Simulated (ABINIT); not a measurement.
# LiH and NaH: how the bands change down the column

LiH and NaH in one structure type (Fm3̄m), both computed with PBE in ABINIT. They differ in one element alone, Li and Na, which stand in one column of the periodic table. Each panel has its zero at its own valence-band top.

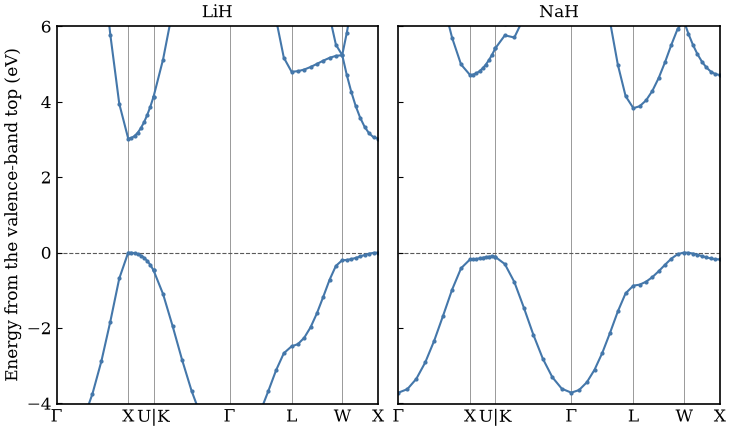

| compound | a (Å) | gap on the path (eV) | kind | valence top | conduction bottom |
| --- | --- | --- | --- | --- | --- |
| LiH | 4.07 | 3.02 | direct | X | X |
| NaH | 4.77 | 3.83 | indirect | W | L |

From LiH to NaH the gap rises, from 3.02 to 3.83 eV. LiH is direct and NaH is indirect.

Measured cost of this study's runs, whether or not they are used above (ABINIT, PBE, 2 atoms), on shared hosts:

| run | formula | k-mesh | cutoff | hardware | wall time |
| --- | --- | --- | --- | --- | --- |
| SCF | LiH | 8×8×8 | 33 Ha | 8 MPI ranks of Intel Xeon Platinum 8488C (Sapphire Rapids) | 2 s |
| bands | LiH | – | 33 Ha | 8 MPI ranks of Intel Xeon Platinum 8488C (Sapphire Rapids) | 1.9 s |
| SCF | NaH | 8×8×8 | 38 Ha | 1 thread of Arm Neoverse V2 | 11 s |
| bands | NaH | – | 38 Ha | 1 thread of Arm Neoverse V2 | 8.4 s |

Each time is that of one step. Some steps read the files of earlier runs, which need not all be listed here.
